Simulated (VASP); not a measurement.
# Lattice of MgMnGe across functionals and dispersion corrections, part 2 of 4

Aim: relax MgMnGe at several levels and hold each cell against experiment. The start is a cell from a database of measured crystal structures.

VASP 6.6.1, plane waves and PAW; the level of theory is named at each step.

Still holding for the runs below: The magnetic state follows from one typed start and may not be the lowest. The k-mesh is coarse for a metal.

So far. Step 2 (Relaxation with PBEsol): It ends with a largest force of 0.005 eV/Å and a pressure of 0.02 GPa. The volume lies -8.7 % from that of the database's start, which holds the thermal and zero-point expansion of its experiment. The conventional cell has a = 3.825 and c = 6.443 Å. The largest moment is 1.97 μB.

## (3) Relaxation with LDA

This step: LDA, spin-polarised from a ferromagnetic start; plane waves and PAW (Mg, Mn_pv, Ge_d) (VASP 6.6.1).

LDA, the lowest rung, knows the local density alone.

The input, INCAR:

```
SYSTEM = MgMnGe
PREC = Accurate
ENCUT = 520
EDIFF = 1E-06
NELM = 100
ISMEAR = -1
SIGMA = 0.05
LREAL = .FALSE.
ALGO = Normal
GGA = CA
NBANDS = 43
ISPIN = 2
MAGMOM = 0 0 4 4 0 0
LASPH = .TRUE.
LMAXMIX = 4
LORBIT = 11
LWAVE = .FALSE.
LCHARG = .FALSE.
KPAR = 2
IBRION = 2
NSW = 60
ISIF = 3
EDIFFG = -0.01
```

The input, POSCAR:

```
MgMnGe
1.0
    3.9700000000      0.0000000000      0.0000000000
    0.0000000000      3.9700000000      0.0000000000
    0.0000000000      0.0000000000      6.5520000000
Mg Mn Ge
2 2 2
Direct
    0.5000000000      0.0000000000      0.1623000000
    0.0000000000      0.5000000000      0.8377000000
    0.0000000000      0.0000000000      0.5000000000
    0.5000000000      0.5000000000      0.5000000000
    0.5000000000      0.0000000000      0.7483000000
    0.0000000000      0.5000000000      0.2517000000
```

The input, KPOINTS:

```
Automatic mesh
0
Gamma
6 6 4
0 0 0
```

The projector-augmented-wave data sets are Mg, Mn_pv and Ge_d (PBE family, release 64).

Command:

```bash
$ mpirun -np 2 vasp_std
```

The log of the run:

```text
[banner, memory and clock lines left out]
running    2 mpi-ranks, on    1 nodes
 distrk:  each k-point on    1 cores,    2 groups
 distr:  one band on    1 cores,    1 groups

 POSCAR found type information on POSCAR MgMnGe
 POSCAR found :  3 types and       6 ions
 [... a notice as in an earlier step ...]

 LDA part: xc-table for (Slater(with rela. corr.)+CA(PZ))
 , standard interpolation
 POSCAR, INCAR and KPOINTS ok, starting setup
 FFT: planning ... GRIDC
 FFT: planning ... GRID_SOFT
 FFT: planning ... GRID
 WAVECAR not read
 entering main loop
       N       E                     dE             d eps       ncg     rms          rms(c)
DAV:   1     0.608351236705E+03    0.60835E+03   -0.29287E+04  6686   0.285E+03
DAV:   2     0.559784190803E+02   -0.55237E+03   -0.52330E+03  5168   0.725E+02
DAV:   3    -0.329937635964E+02   -0.88972E+02   -0.86413E+02  5456   0.189E+02
DAV:   4    -0.376275474159E+02   -0.46338E+01   -0.46113E+01  6089   0.462E+01
DAV:   5    -0.377358969605E+02   -0.10835E+00   -0.10831E+00  5832   0.823E+00    0.210E+01
DAV:   6    -0.421521407896E+02   -0.44162E+01   -0.37733E+01  5645   0.445E+01    0.313E+01
DAV:   7    -0.347783259952E+02    0.73738E+01   -0.45696E+01  5707   0.380E+01    0.608E+00
DAV:   8    -0.347612775864E+02    0.17048E-01   -0.13639E+00  5753   0.675E+00    0.209E+00
DAV:   9    -0.347367382981E+02    0.24539E-01   -0.13194E-01  5989   0.174E+00    0.112E+00
DAV:  10    -0.347339618869E+02    0.27764E-02   -0.14857E-02  6020   0.609E-01    0.397E-01
DAV:  11    -0.347333927685E+02    0.56912E-03   -0.22437E-03  6240   0.350E-01    0.211E-01
DAV:  12    -0.347332156242E+02    0.17714E-03   -0.71225E-04  6193   0.150E-01    0.762E-02
DAV:  13    -0.347332149905E+02    0.63371E-06   -0.10542E-04  6077   0.565E-02    0.347E-02
DAV:  14    -0.347332093221E+02    0.56684E-05   -0.14342E-05  5320   0.315E-02    0.125E-02
DAV:  15    -0.347332091106E+02    0.21151E-06   -0.24151E-06  4659   0.883E-03
   1 F= -.34733209E+02 E0= -.34713843E+02  d E =-.347332E+02  mag=     3.9916
 curvature:   0.00 expect dE= 0.000E+00 dE for cont linesearch  0.000E+00
 trial: gam= 0.00000 g(F)=  0.208E+00 g(S)=  0.143E+01 ort = 0.000E+00 (trialstep = 0.100E+01)
 search vector abs. value=  0.164E+01
 bond charge predicted
       N       E                     dE             d eps       ncg     rms          rms(c)
DAV:   1    -0.795725714172E+02   -0.44839E+02   -0.44189E+02  5855   0.190E+02    0.628E+01
DAV:   2    -0.104885806282E+03   -0.25313E+02   -0.43031E+02  5301   0.166E+02    0.880E+01
DAV:   3    -0.380686359132E+02    0.66817E+02   -0.32661E+02  5766   0.119E+02    0.226E+01
DAV:   4    -0.365999071010E+02    0.14687E+01   -0.11906E+01  6043   0.159E+01    0.158E+01
DAV:   5    -0.354913023587E+02    0.11086E+01   -0.12927E+00  6016   0.751E+00    0.124E+01
DAV:   6    -0.352041135340E+02    0.28719E+00   -0.26702E-01  5854   0.283E+00    0.648E+00
DAV:   7    -0.352120739580E+02   -0.79604E-02   -0.10833E-01  6528   0.216E+00    0.350E+00
DAV:   8    -0.352729944851E+02   -0.60921E-01   -0.51591E-02  6404   0.138E+00    0.228E+00
DAV:   9    -0.352859308235E+02   -0.12936E-01   -0.75381E-02  5845   0.177E+00    0.138E+00
DAV:  10    -0.352979492482E+02   -0.12018E-01   -0.19993E-02  5375   0.109E+00    0.307E-01
DAV:  11    -0.352978218977E+02    0.12735E-03   -0.16532E-03  6191   0.236E-01    0.283E-01
DAV:  12    -0.352979418863E+02   -0.11999E-03   -0.41357E-04  5644   0.154E-01    0.695E-02
DAV:  13    -0.352979416908E+02    0.19548E-06   -0.37234E-05  5931   0.363E-02    0.213E-02
DAV:  14    -0.352979432370E+02   -0.15462E-05   -0.81286E-06  4790   0.210E-02    0.142E-02
DAV:  15    -0.352979434767E+02   -0.23972E-06   -0.64035E-07  2885   0.655E-03
   2 F= -.35297943E+02 E0= -.35287178E+02  d E =-.564734E+00  mag=     3.0254
[... from here on, the cycles between the ionic steps are left out ...]
   3 F= -.35407880E+02 E0= -.35394967E+02  d E =-.674671E+00  mag=     3.2471
   4 F= -.35426212E+02 E0= -.35413833E+02  d E =-.183327E-01  mag=     3.2477
   5 F= -.35430796E+02 E0= -.35418836E+02  d E =-.229161E-01  mag=     3.2487
   6 F= -.35430806E+02 E0= -.35418865E+02  d E =-.229263E-01  mag=     3.2488
   7 F= -.35431489E+02 E0= -.35419544E+02  d E =-.683134E-03  mag=     3.2577
   8 F= -.35431489E+02 E0= -.35419543E+02  d E =-.683389E-03  mag=     3.2570
   9 F= -.35431490E+02 E0= -.35419545E+02  d E =-.684205E-03  mag=     3.2574
  10 F= -.35431490E+02 E0= -.35419543E+02  d E =-.684116E-03  mag=     3.2571
  11 F= -.35431617E+02 E0= -.35419680E+02  d E =-.127170E-03  mag=     3.2486
  12 F= -.35431624E+02 E0= -.35419690E+02  d E =-.133426E-03  mag=     3.2462
  13 F= -.35431600E+02 E0= -.35419669E+02  d E =0.232565E-04  mag=     3.2459
 trial-energy change:    0.000023  1 .order    0.000002   -0.000086    0.000089
 step:   0.3779(harm=  0.5654)  dis= 0.00040  next Energy=   -35.431637 (dE=-0.133E-04)
 bond charge predicted
       N       E                     dE             d eps       ncg     rms          rms(c)
DAV:   1    -0.354323799906E+02   -0.77958E-03   -0.11174E-02  6029   0.964E-01    0.244E-01
DAV:   2    -0.354329468540E+02   -0.56686E-03   -0.72526E-03  5711   0.729E-01    0.317E-01
DAV:   3    -0.354316950531E+02    0.12518E-02   -0.29983E-03  5753   0.449E-01    0.618E-02
DAV:   4    -0.354316365489E+02    0.58504E-04   -0.16306E-04  6276   0.854E-02    0.216E-02
DAV:   5    -0.354316315185E+02    0.50303E-05   -0.17206E-05  6056   0.327E-02    0.107E-02
DAV:   6    -0.354316301819E+02    0.13367E-05   -0.36977E-06  4886   0.166E-02    0.380E-03
DAV:   7    -0.354316301152E+02    0.66635E-07   -0.57211E-07  2708   0.684E-03
  14 F= -.35431630E+02 E0= -.35419697E+02  d E =-.660212E-05  mag=     3.2461
 curvature:  -0.56 expect dE=-0.711E-05 dE for cont linesearch -0.210E-07
 trial: gam= 0.13414 g(F)=  0.104E-04 g(S)=  0.221E-05 ort =-0.248E-05 (trialstep = 0.998E+00)
 search vector abs. value=  0.149E-04
 reached required accuracy - stopping structural energy minimisation
```

Run time: 7.4 min. Hardware: 2 MPI ranks of Intel Xeon 6975P-C (Granite Rapids), shared host; peak memory 0.63 GiB; 15 min of CPU time.

OUTCAR, selected parts (step 3):

```text
 Found     30 irreducible k-points:

   NELECT =      58.0000    total number of electrons

 E-fermi :   6.4736

 spin component 1
 k-point     1 :       0.0000    0.0000    0.0000
  band No.  band energies     occupation
    ...
     26       4.9879      1.00000
     27       5.3098      1.00000
     28       6.2436      0.99004
     29       6.2436      0.99004
     30       6.3536      0.91670
     31       7.4358      0.00000
     32       7.6864      0.00000
     33       9.5283      0.00000
     34      10.0532      0.00000
     35      10.0532      0.00000
    ...

 k-point     2 :       0.1667    0.0000    0.0000
  band No.  band energies     occupation
    ...
     26       4.9846      1.00000
     27       5.5251      1.00000
     28       5.7900      1.00000
     29       6.0858      0.99957
     30       6.1844      0.99693
     31       7.5176      0.00000
     32       7.9013      0.00000
     33       8.0539      0.00000
     34      10.0270      0.00000
     35      10.2466      0.00000
    ...

 k-point     3 :       0.3333    0.0000    0.0000
  band No.  band energies     occupation
    ...
     26       5.1610      1.00000
     27       5.2817      1.00000
     28       5.6016      1.00000
     29       5.6519      1.00000
     30       5.7287      1.00000
     31       6.7770      0.00231
     32       6.8084      0.00123
     33       7.9915      0.00000
     34       9.7174      0.00000
     35      10.4446      0.00000
    ...

 k-point     4 :       0.5000    0.0000    0.0000
  band No.  band energies     occupation
    ...
     28       5.1783      1.00000
     29       5.4422      1.00000
     30       5.4422      1.00000
     31       6.2988      0.97056
     32       6.2988      0.97056
     33       8.8685      0.00000
     34       8.8685      0.00000
     35      11.3289      0.00000
     36      11.3289      0.00000
     37      13.2603      0.00000
    ...

  Total       -0.0114922     -0.0114922      0.0032155      0.0000000      0.0000000      0.0000000
  in kB       -0.2023585     -0.2023585      0.0566191      0.0000000      0.0000000      0.0000000
  external PRESSURE =      -0.1160326 kB  Pullay stress =       0.0000000 kB

  energy-cutoff  :      520.00
  volume of cell :       90.99
      direct lattice vectors                 reciprocal lattice vectors
     3.787684928 -0.000000000 -0.000000000     0.264013512  0.000000000  0.000000000
     0.000000000  3.787684928  0.000000000    -0.000000000  0.264013512 -0.000000000
    -0.000000000  0.000000000  6.342247701     0.000000000  0.000000000  0.157672807

 POSITION                                       TOTAL-FORCE (eV/Angst)
 -----------------------------------------------------------------------------------
      1.89384      0.00000      1.07238        -0.000000      0.000000      0.008617
     -0.00000      1.89384      5.26987         0.000000     -0.000000     -0.008617
     -0.00000      0.00000      3.17112         0.000000     -0.000000      0.000000
      1.89384      1.89384      3.17112         0.000000      0.000000      0.000000
      1.89384      0.00000      4.66303        -0.000000      0.000000      0.005819
     -0.00000      1.89384      1.67922         0.000000     -0.000000     -0.005819
 -----------------------------------------------------------------------------------
    total drift:                                0.000000      0.000000      0.000000

  FREE ENERGIE OF THE ION-ELECTRON SYSTEM (eV)
  ---------------------------------------------------
  free  energy   TOTEN  =       -35.4316301152 eV

  energy  without entropy=      -35.4077641944  energy(sigma->0) =      -35.41969715

 total charge
# of ion       s       p       d       tot
------------------------------------------
    1        0.189   0.163   0.034   0.386
    2        0.189   0.163   0.034   0.386
    3        0.332   6.323   5.255  11.910
    4        0.332   6.323   5.255  11.910
    5        1.122   1.423  10.051  12.596
    6        1.122   1.423  10.051  12.596
--------------------------------------------------
tot          3.285  15.818  30.681  49.784

 magnetization (x)
# of ion       s       p       d       tot
------------------------------------------
    1       -0.005  -0.007  -0.001  -0.013
    2       -0.005  -0.007  -0.001  -0.013
    3        0.007   0.010   1.707   1.724
    4        0.007   0.010   1.707   1.724
    5       -0.006  -0.079   0.010  -0.075
    6       -0.006  -0.079   0.010  -0.075
--------------------------------------------------
tot         -0.010  -0.152   3.433   3.271

[... 9 parts as in an earlier step ...]

[... 9 further parts left out ...]
```

CONTCAR:

```
MgMnGe
   1.00000000000000
     3.7876849278367795   -0.0000000000000000   -0.0000000000000000
     0.0000000000000000    3.7876849278367795    0.0000000000000000
    -0.0000000000000000    0.0000000000000000    6.3422477007886187
  Mg              Mn              Ge
     2     2     2
Direct
     0.5000000000000000    0.0000000000000000    0.1690850628249635
     0.0000000000000000    0.5000000000000000    0.8309149371750365
     0.0000000000000000    0.0000000000000000    0.5000000000000000
     0.5000000000000000    0.5000000000000000    0.5000000000000000
     0.5000000000000000    0.0000000000000000    0.7352329305213542
     0.0000000000000000    0.5000000000000000    0.2647670694786458
```

The PAW data sets were made with PBE, though LDA sets exist; this is a small mismatch.

Relaxation path:

```
step  energy less that of the first step (eV)  largest force (eV/Å)  pressure (GPa)  volume (Å³)
   1                                   0.0000                1.3494          -11.93       103.27
   2                                  -0.5647                0.1998            8.10        85.28
   3                                  -0.6747                0.3909            0.65        89.75
   4                                  -0.6930                0.1728            0.46        90.25
   5                                  -0.6976                0.0117            0.35        90.65
   6                                  -0.6976                0.0070            0.27        90.67
   7                                  -0.6983                0.0193           -0.17        91.05
   8                                  -0.6983                0.0179            0.01        91.03
   9                                  -0.6983                0.0186           -0.18        91.04
  10                                  -0.6983                0.0191           -0.07        91.03
  11                                  -0.6984                0.0111           -0.01        90.97
  12                                  -0.6984                0.0097            0.10        90.96
  13                                  -0.6984                0.0073           -0.07        91.05
  14                                  -0.6984                0.0086           -0.01        90.99
```

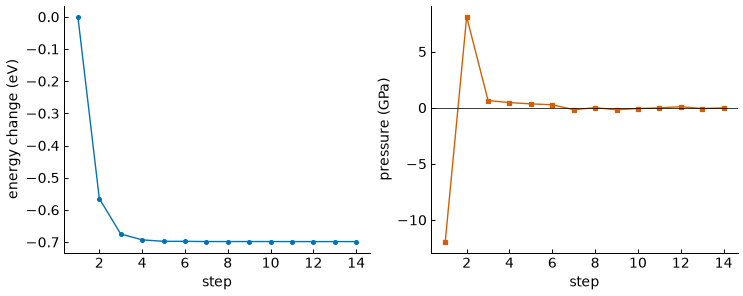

Energy and pressure along the relaxation.

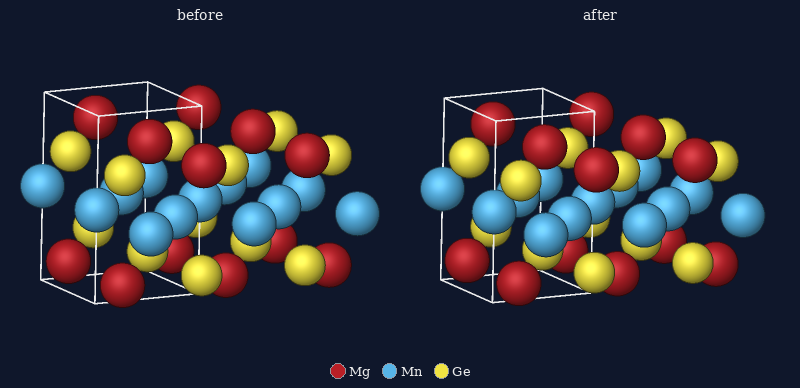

The structure before and after the relaxation, drawn at the same scale.

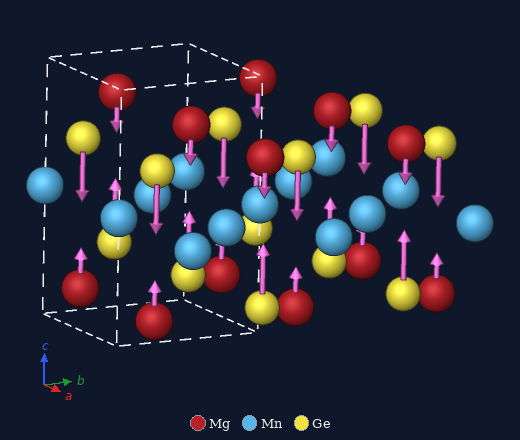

Displacements in the relaxation, exaggerated, measured against the changing cell; the longest in the cell stands for 0.08 Å. 2×2×1 cells are drawn. Some periodic images of atoms are drawn too.

```
conventional cell, symmetrised  before  after   change
                         a (Å)   3.970  3.788   -4.6 %
                         b (Å)   3.970  3.788   -4.6 %
                         c (Å)   6.552  6.342   -3.2 %
              volume (Å³/atom)   17.21  15.16  -11.9 %
```

The atoms that moved most (Å, as changes of fractional coordinates times the final cell):

```
atom     dx     dy      dz  length
 Ge6  0.000  0.000   0.083   0.083
 Ge5  0.000  0.000  -0.083   0.083
 Mg1  0.000  0.000   0.043   0.043
 Mg2  0.000  0.000  -0.043   0.043
```

The relaxed structure:

```xyz
6
Lattice="3.7877 0.0000 0.0000 0.0000 3.7877 0.0000 0.0000 0.0000 6.3422" Properties=species:S:1:pos:R:3 pbc="T T T"
Mg    1.8938    0.0000    1.0724
Mg    0.0000    1.8938    5.2699
Mn    0.0000    0.0000    3.1711
Mn    1.8938    1.8938    3.1711
Ge    1.8938    0.0000    4.6630
Ge    0.0000    1.8938    1.6792
```

This step gave:

```yaml
free_energy_toten: -35.43 eV
energy_at_zero_smearing: -35.42 eV
fermi_energy: 6.474 eV
pressure: -0.01160 GPa
moment_of_the_cell_from_the_last_line_of_the_log: 3.246 μB
scf_cycles_over_all_ionic_steps: 110
```

Spin moment in the PAW sphere by atom:

```
atom  spin moment in the PAW sphere (μB)
 Mg1                               -0.01
 Mg2                               -0.01
 Mn3                                1.72
 Mn4                                1.72
 Ge5                               -0.07
 Ge6                               -0.07
```

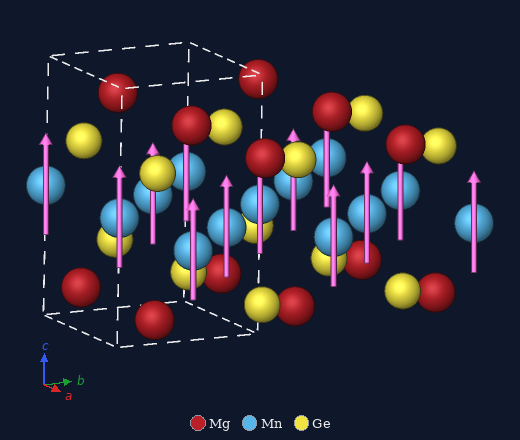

Spin moment in the PAW sphere as arrows, the longest 1.72 μB. Up and down stand for the sign. Arrows give size and sign along the axis of quantisation, drawn up and down the page. 2×2×1 cells are drawn. Some periodic images of atoms are drawn too.

It ends at 15.16 Å³/atom, -11.9 % from the start, with -0.01 GPa left. The conventional cell has a = 3.788 and c = 6.342 Å. The largest moment is 1.72 μB.

(Continued in part 3 of 4.)

[Lines on the potential files, build, host, timing and source positions are cut from VASP's logs without a mark.]

[Logs are printed without paths, hosts, clocks, repeated set-up lines and the standing remarks that a program may print on its own settings, such as how far it seeks lower states.]

[Hosts, paths, dates, database ids (printed as entryN), source tags and the programs' standing remarks are cut or masked in the printed files.]

[A measured line is paired with the nearest computed mode of its activity, which favours agreement.]

[In band tables of VASP the shares of atoms and orbitals are scaled to a sum of 1 inside the atoms' spheres.]
